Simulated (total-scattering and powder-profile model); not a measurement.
# Reading a structure type from G(r)

The pair distribution function below belongs to a cubic compound of magnesium and sulfur in the ratio 1 : 1. It was computed for neutrons, with data up to Q = 30 Å⁻¹. What is the structure, and how long is the edge of its cell?

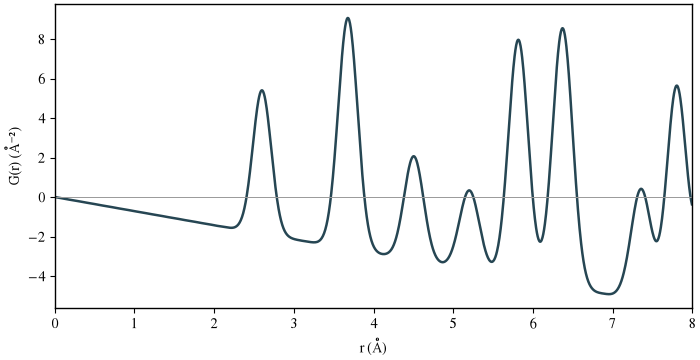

**Solution.** The first three peaks stand at 2.60 Å, 3.68 Å and 4.50 Å, in the ratio 1 : 1.42 : 1.73. For a compound AB the common cubic types give 1 : √2 : √3 (rock salt), 1 : 1.63 : 1.91 (zinc blende) and 1 : 1.15 : 1.63 (caesium chloride), so this is rock salt. The edge is a = 2r₁ = 5.20 Å; the structure of MgS used for the curve has 5.203 Å.
